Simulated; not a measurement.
# C₃H₇BOSi: one molecule under many settings

How do the results and run time of C₃H₇BOSi respond when the settings are drawn wide?

Computed with an electronic-structure code, Gaussian basis. Level: the settings change from run to run.

### Step 1. The relaxed structure

The structure was relaxed beforehand with PBE0-D4 in a triple-zeta def2 set.

SMILES `CC#CB(O)[SiH3]`, 13 atoms, charge 0, spin multiplicity 1.

Atoms are counted from 1 here; the program's logs count them from 0.

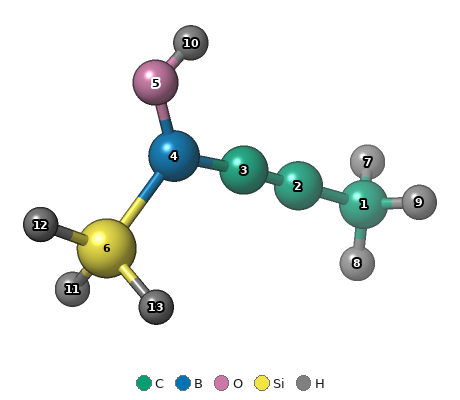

The structure; carbon teal, boron blue, oxygen pink, silicon yellow, hydrogen grey; atoms are numbered from 1 in the order of the file.

### Step 2. RPBE/ANO-RCC-VTZP

This run has multiplicity 3.

in.yaml reads:

```yaml
crystal:
  periodic: [false, false, false]
  atoms:
    - {symbol: C, position_ang: [0.227580, -2.214008, 1.894689]}
    - {symbol: C, position_ang: [0.352636, -1.083744, 1.001275]}
    - {symbol: C, position_ang: [0.458703, -0.135496, 0.255240]}
    - {symbol: B, position_ang: [0.495354, 1.043969, -0.702519]}
    - {symbol: O, position_ang: [1.635922, 1.750024, -0.911276]}
    - {symbol: Si, position_ang: [-1.186487, 1.589800, -1.698542]}
    - {symbol: H, position_ang: [1.077483, -2.892596, 1.787564]}
    - {symbol: H, position_ang: [-0.688730, -2.774776, 1.695550]}
    - {symbol: H, position_ang: [0.198897, -1.875616, 2.933851]}
    - {symbol: H, position_ang: [2.377668, 1.416642, -0.394882]}
    - {symbol: H, position_ang: [-1.685233, 0.449697, -2.519819]}
    - {symbol: H, position_ang: [-0.978810, 2.757429, -2.598529]}
    - {symbol: H, position_ang: [-2.264580, 1.933877, -0.727703]}
basis:
  gaussian: {orbitals: ANO-RCC-VTZP}
magnetization: {spin_polarized: true, initial_magnetization: 2}
hamiltonian: {xc: {name: RPBE}}
```

The run is started by

```sh
dft run in.yaml --threads 4 --pin off --events-out ev --progress --plain --max-ram 10444MiB
```

The program printed:

```text
Functional definition: RPBE
  name "RPBE"
  cite "Hammer, Hansen & Nørskov, Phys. Rev. B 59, 7413 (1999) doi:10.1103/PhysRevB.59.7413"
  cite "Perdew, Burke & Ernzerhof, Phys. Rev. Lett. 77, 3865 (1996) doi:10.1103/PhysRevLett.77.3865"
  parameter kappa = 0.804
  parameter beta = 0.06672455060314922
  exchange = rpbe_x(kappa = kappa, mu = beta*pi^2/3)
  correlation = pbe_c(beta = beta)
1859 factors; their error is unknown
mean field evaluation 1: about -13828.0008 eV, gradient 5.9e1 eV
mean field evaluation 2: about -13707.7915 eV, gradient 1.4e2 eV
mean field evaluation 4: about -13836.2278 eV, gradient 3.4e1 eV
mean field evaluation 8: about -13843.8861 eV, gradient 1.3e0 eV
mean field evaluation 16: about -13843.8448 eV, gradient 4.7e-3 eV
mean field evaluation 32: about -13843.8448 eV, gradient 7.7e-6 eV
mean field evaluation 64: about -13843.2155 eV, gradient 2.3e0 eV
mean field -13843.84476550 eV, -508.7519114372 hartree, gradient 3.1e-6 eV, S^2 2.008008; 6 other end points of the search recorded, 0 dependent functions left out
reference -13843.84485545 eV, -508.7519147429 hartree; 27, 25 occupied and 255, 257 virtual orbitals, 1859 factors
Total energy: -13843.84485545 eV, -508.7519147429 hartree
Relativity: scalar
```

Wall time 14 s (4 threads of Intel Xeon 6975P-C, shared host); peak memory 1 GiB.

⟨S²⟩ 2.008.

### Step 3. wPBEh/6-31G

Options: atoms shaken by 0.03 Å, high accuracy.

in.yaml reads:

```yaml
crystal:
  periodic: [false, false, false]
  atoms:
    - {symbol: C, position_ang: [0.212651, -2.249650, 1.926446]}
    - {symbol: C, position_ang: [0.300106, -1.114921, 0.990967]}
    - {symbol: C, position_ang: [0.424227, -0.182592, 0.258492]}
    - {symbol: B, position_ang: [0.429915, 1.017210, -0.778234]}
    - {symbol: O, position_ang: [1.608646, 1.768333, -0.891703]}
    - {symbol: Si, position_ang: [-1.162040, 1.563960, -1.636773]}
    - {symbol: H, position_ang: [1.062378, -2.910083, 1.777601]}
    - {symbol: H, position_ang: [-0.724122, -2.847166, 1.669622]}
    - {symbol: H, position_ang: [0.204267, -1.878463, 2.915616]}
    - {symbol: H, position_ang: [2.426492, 1.398256, -0.432622]}
    - {symbol: H, position_ang: [-1.645666, 0.492002, -2.564142]}
    - {symbol: H, position_ang: [-1.030925, 2.702335, -2.630695]}
    - {symbol: H, position_ang: [-2.284186, 1.986049, -0.728698]}
basis:
  gaussian: {orbitals: 6-31G}
hamiltonian: {xc: {name: wPBEh}}
accuracy: high
```

Launched as before.

The program printed:

```text
Functional definition: wPBEh
  name "wPBEh"
  cite "Heyd, Scuseria & Ernzerhof, J. Chem. Phys. 118, 8207 (2003) doi:10.1063/1.1564060"
  cite "Krukau, Vydrov, Izmaylov & Scuseria, J. Chem. Phys. 125, 224106 (2006) doi:10.1063/1.2404663"
  cite "Heyd & Scuseria, J. Chem. Phys. 120, 7274 (2004) doi:10.1063/1.1668634"
  cite "Ernzerhof & Perdew, J. Chem. Phys. 109, 3313 (1998) doi:10.1063/1.476928"
  cite "Perdew, Burke & Ernzerhof, Phys. Rev. Lett. 77, 3865 (1996) doi:10.1103/PhysRevLett.77.3865"
  parent pbe
  parameter a = 0.25
  parameter omega = 0.11/bohr
  exchange = wpbe_x - a*pbe_x_sr(omega) + a*exact_x_sr(omega)
  correlation = pbe_c
1823 factors; integrals over basis functions are off by at most 6.3e-9 eV
142 factors; integrals over basis functions are off by at most 6.5e-10 eV
mean field evaluation 1: about -13806.6035 eV, gradient 5.1e1 eV
mean field evaluation 2: about -13801.7930 eV, gradient 7.3e1 eV
mean field evaluation 4: about -13812.5119 eV, gradient 2.1e0 eV
mean field evaluation 8: about -13812.7868 eV, gradient 8.5e-1 eV
mean field evaluation 16: about -13812.7885 eV, gradient 7.5e-5 eV
mean field -13812.78847919 eV, -507.6106139658 hartree, gradient 3.2e-8 eV, S^2 0.000000; 0 other end points of the search recorded, 0 dependent functions left out
reference -13812.78848305 eV, -507.6106141078 hartree; 26, 26 occupied and 46, 46 virtual orbitals, 1823 factors
Total energy: -13812.78848305 eV, -507.6106141078 hartree
```

Wall time 1.6 s (4 threads of Intel Xeon 6975P-C, shared host); peak memory 0.29 GiB.

### Step 4. PBE/def2-mTZVP

Set apart from the defaults: charge -1, multiplicity 2, D4 dispersion, high accuracy.

in.yaml reads:

```yaml
crystal:
  periodic: [false, false, false]
  atoms:
    - {symbol: C, position_ang: [0.227580, -2.214008, 1.894689]}
    - {symbol: C, position_ang: [0.352636, -1.083744, 1.001275]}
    - {symbol: C, position_ang: [0.458703, -0.135496, 0.255240]}
    - {symbol: B, position_ang: [0.495354, 1.043969, -0.702519]}
    - {symbol: O, position_ang: [1.635922, 1.750024, -0.911276]}
    - {symbol: Si, position_ang: [-1.186487, 1.589800, -1.698542]}
    - {symbol: H, position_ang: [1.077483, -2.892596, 1.787564]}
    - {symbol: H, position_ang: [-0.688730, -2.774776, 1.695550]}
    - {symbol: H, position_ang: [0.198897, -1.875616, 2.933851]}
    - {symbol: H, position_ang: [2.377668, 1.416642, -0.394882]}
    - {symbol: H, position_ang: [-1.685233, 0.449697, -2.519819]}
    - {symbol: H, position_ang: [-0.978810, 2.757429, -2.598529]}
    - {symbol: H, position_ang: [-2.264580, 1.933877, -0.727703]}
basis:
  gaussian: {orbitals: def2-mTZVP}
total_charge: -1
magnetization: {spin_polarized: true, initial_magnetization: 1}
hamiltonian: {xc: {name: PBE}, dispersion: d4}
accuracy: high
output: {forces: true}
```

The command is unchanged.

The program printed:

```text
Functional definition: PBE
  name "PBE"
  cite "Perdew, Burke & Ernzerhof, Phys. Rev. Lett. 77, 3865 (1996) doi:10.1103/PhysRevLett.77.3865"
  parent pbe
  parameter kappa = 0.804
  parameter beta = 0.06672455060314922
  exchange = pbe_x(kappa = kappa, mu = beta*pi^2/3)
  correlation = pbe_c(beta = beta)
2959 factors; integrals over basis functions are off by at most 1.6e-8 eV
mean field evaluation 1: about -13804.6248 eV, gradient 4.7e1 eV
mean field evaluation 2: about -13772.3285 eV, gradient 8.6e1 eV
mean field evaluation 4: about -13814.6557 eV, gradient 1.3e1 eV
mean field evaluation 8: about -13815.5082 eV, gradient 1.9e-1 eV
mean field evaluation 16: about -13815.4996 eV, gradient 6.3e-4 eV
mean field evaluation 32: about -13814.3541 eV, gradient 9.7e-1 eV
mean field -13815.49961552 eV, -507.7102463886 hartree, gradient 9.1e-8 eV, S^2 0.753632; 3 other end points of the search recorded, 0 dependent functions left out
the calculation of the forces begins
reference -13815.49962064 eV, -507.7102465765 hartree; 27, 26 occupied and 116, 117 virtual orbitals, 2959 factors
Total energy: -13815.78679873 eV, -507.7208001765 hartree
Atom 0 at     0.227580    -2.214008     1.894689 Å, force     0.106853     0.665678    -0.433267 eV/Å
Atom 1 at     0.352636    -1.083744     1.001275 Å, force    -0.243207    -2.316567     1.602666 eV/Å
Atom 2 at     0.458703    -0.135496     0.255240 Å, force    -0.069275     2.601458    -2.145849 eV/Å
Atom 3 at     0.495354     1.043969    -0.702519 Å, force    -2.427129    -1.619233     0.551234 eV/Å
Atom 4 at     1.635922     1.750024    -0.911276 Å, force     2.405990     2.087877    -0.937722 eV/Å
Atom 5 at    -1.186487     1.589800    -1.698542 Å, force     1.483004    -0.617250     0.990302 eV/Å
Atom 6 at     1.077483    -2.892596     1.787564 Å, force     0.301114    -0.470932     0.099878 eV/Å
Atom 7 at    -0.688730    -2.774776     1.695550 Å, force    -0.295961    -0.279168     0.007218 eV/Å
Atom 8 at     0.198897    -1.875616     2.933851 Å, force    -0.057274    -0.140661     0.727292 eV/Å
Atom 9 at     2.377668     1.416642    -0.394882 Å, force     0.292440    -0.274786     0.323091 eV/Å
Atom 10 at    -1.685233     0.449697    -2.519819 Å, force    -0.608956    -0.152478    -0.408437 eV/Å
Atom 11 at    -0.978810     2.757429    -2.598529 Å, force    -0.155669     0.356638    -0.344603 eV/Å
Atom 12 at    -2.264580     1.933877    -0.727703 Å, force    -0.731933     0.159424    -0.031804 eV/Å
Dipole moment:     0.237757    -0.473294     0.452613 e Å
```

Wall time 5.5 s (4 threads of Intel Xeon 6975P-C, shared host); peak memory 0.64 GiB.

Largest force 3.373 eV/Å, ⟨S²⟩ 0.754.

### Step 5. PBE0-DH/x2c-TZVPPall

Set apart from the defaults: charge +1, multiplicity 2.

Changes to in.yaml since step 4:

```diff
@@ -17,7 +17,5 @@
 basis:
-  gaussian: {orbitals: def2-mTZVP}
-total_charge: -1
+  gaussian: {orbitals: x2c-TZVPPall}
+total_charge: 1
 magnetization: {spin_polarized: true, initial_magnetization: 1}
-hamiltonian: {xc: {name: PBE}, dispersion: d4}
-accuracy: high
-output: {forces: true}
+hamiltonian: {xc: {name: PBE0-DH}}
```

Same command.

The program printed:

```text
Functional definition: PBE0-DH
  name "PBE0-DH"
  cite "Brémond & Adamo, J. Chem. Phys. 135, 024106 (2011) doi:10.1063/1.3604569"
  cite "Perdew, Burke & Ernzerhof, Phys. Rev. Lett. 77, 3865 (1996) doi:10.1103/PhysRevLett.77.3865"
  parameter a = 1/2
  parameter c = 1/8
  exchange = (1 - a)*pbe_x + a*exact_x
  correlation = (1 - c)*pbe_c + c*(mp2_os + mp2_ss)
1754 factors; integrals over basis functions are off by at most 9.5e-4 eV
mean field evaluation 1: about -13808.9487 eV, gradient 5.3e1 eV
mean field evaluation 2: about -13809.1760 eV, gradient 5.3e1 eV
mean field evaluation 4: about -13822.5647 eV, gradient 8.6e0 eV
mean field evaluation 8: about -13823.2376 eV, gradient 1.0e0 eV
mean field evaluation 16: about -13823.3025 eV, gradient 1.1e-1 eV
mean field evaluation 32: about -13823.3030 eV, gradient 5.7e-5 eV
mean field evaluation 64: about -13800.7410 eV, gradient 4.6e1 eV
mean field -13823.30302764 eV, -507.9970164944 hartree, gradient 6.8e-6 eV, S^2 0.764643; 6 other end points of the search recorded, 0 dependent functions left out
10 core orbitals not correlated: weight in the atoms' cores, before any rotation towards them, 1.000 or more for the frozen orbitals, at most 0.000 for the correlated occupied ones
reference -13823.30305324 eV, -507.9970174351 hartree; 16, 15 occupied and 269, 270 virtual orbitals, 1754 factors
second order -30.37133447 eV of doubles, -0.00000000 eV of singles
Total energy: -13827.09947004 eV, -508.1365331795 hartree
Relativity: scalar
```

It took 15 s on 4 threads of Intel Xeon 6975P-C, shared host; peak memory 1.2 GiB.

⟨S²⟩ 0.765.

### Step 6. PBE0-DH/pcseg-2

Options: atoms shaken by 0.03 Å, finite nuclei, high accuracy.

in.yaml reads:

```yaml
crystal:
  periodic: [false, false, false]
  atoms:
    - {symbol: C, position_ang: [0.174970, -2.197209, 1.922210]}
    - {symbol: C, position_ang: [0.388571, -1.109280, 0.955135]}
    - {symbol: C, position_ang: [0.450949, -0.181828, 0.247471]}
    - {symbol: B, position_ang: [0.466449, 1.094023, -0.661959]}
    - {symbol: O, position_ang: [1.622973, 1.753770, -0.913021]}
    - {symbol: Si, position_ang: [-1.221330, 1.578183, -1.701114]}
    - {symbol: H, position_ang: [1.085927, -2.897011, 1.772757]}
    - {symbol: H, position_ang: [-0.672446, -2.743444, 1.763860]}
    - {symbol: H, position_ang: [0.155835, -1.901044, 2.911387]}
    - {symbol: H, position_ang: [2.374664, 1.447899, -0.384467]}
    - {symbol: H, position_ang: [-1.673894, 0.429569, -2.466519]}
    - {symbol: H, position_ang: [-1.010420, 2.692622, -2.614843]}
    - {symbol: H, position_ang: [-2.242702, 1.958066, -0.801016]}
basis:
  gaussian: {orbitals: pcseg-2, nuclear_model: gaussian}
hamiltonian: {xc: {name: PBE0-DH}}
accuracy: high
```

The command is unchanged.

The program printed:

```text
Functional definition: PBE0-DH
  name "PBE0-DH"
  cite "Brémond & Adamo, J. Chem. Phys. 135, 024106 (2011) doi:10.1063/1.3604569"
  cite "Perdew, Burke & Ernzerhof, Phys. Rev. Lett. 77, 3865 (1996) doi:10.1103/PhysRevLett.77.3865"
  parameter a = 1/2
  parameter c = 1/8
  exchange = (1 - a)*pbe_x + a*exact_x
  correlation = (1 - c)*pbe_c + c*(mp2_os + mp2_ss)
5123 factors; integrals over basis functions are off by at most 8.1e-8 eV
mean field evaluation 1: about -13806.1704 eV, gradient 5.7e1 eV
mean field evaluation 2: about -13806.3391 eV, gradient 5.7e1 eV
mean field evaluation 4: about -13812.7513 eV, gradient 8.7e0 eV
mean field evaluation 8: about -13812.8864 eV, gradient 5.7e-1 eV
mean field evaluation 16: about -13812.8871 eV, gradient 4.0e-4 eV
mean field -13812.88714408 eV, -507.6142398336 hartree, gradient 5.2e-8 eV, S^2 0.000000; 0 other end points of the search recorded, 0 dependent functions left out
10 core orbitals not correlated: weight in the atoms' cores, before any rotation towards them, 1.000 or more for the frozen orbitals, at most 0.000 for the correlated occupied ones
reference -13812.88714696 eV, -507.6142399396 hartree; 16, 16 occupied and 256, 256 virtual orbitals, 5123 factors
second order -30.62626313 eV of doubles, -0.00000000 eV of singles
Total energy: -13816.71542985 eV, -507.7549267410 hartree
```

Run time: 13 s. Hardware: 4 threads of Intel Xeon 6975P-C, shared host; peak memory 2.2 GiB.

(Part 1 of 2 ends here.)
